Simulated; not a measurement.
# How the atoms sit in CoCl₂

CoCl₂, trigonal, space group P3̄m1 (No. 164), a = 3.362 Å and c = 5.604 Å. The picture shows the structure after relaxing cell and atoms with LDA.

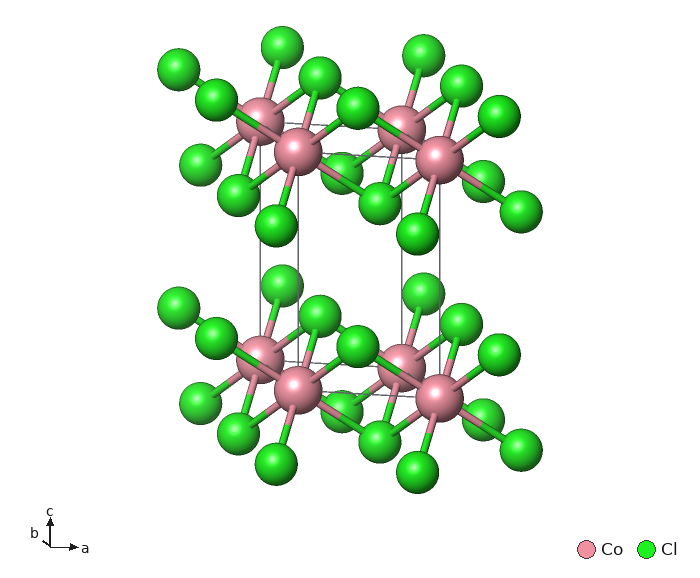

The frame is the conventional cell. Atoms beyond the cell are drawn where they complete the neighbours of those inside.

Each Co has six Cl neighbours, 2.35 Å away, at the corners of an octahedron. The CoCl₆ octahedra share edges with one another. Each Cl is bound to three Co. The bonds drawn link the atoms into layers; none run from one layer to the next.

The conventional cell holds 1 formula unit in 54.8 Å³, which makes a density of 3.93 g/cm³. The structure is taken as given: this run doesn't tell whether it is the form that the compound takes at room conditions.

Run time: 15 s on 2 threads of AMD EPYC 9R45 (Zen 5), shared host (cell relaxation, LDA, spin-polarised, CoCl2, 3 atoms, k-mesh 15×15×8, cutoff 420 eV).
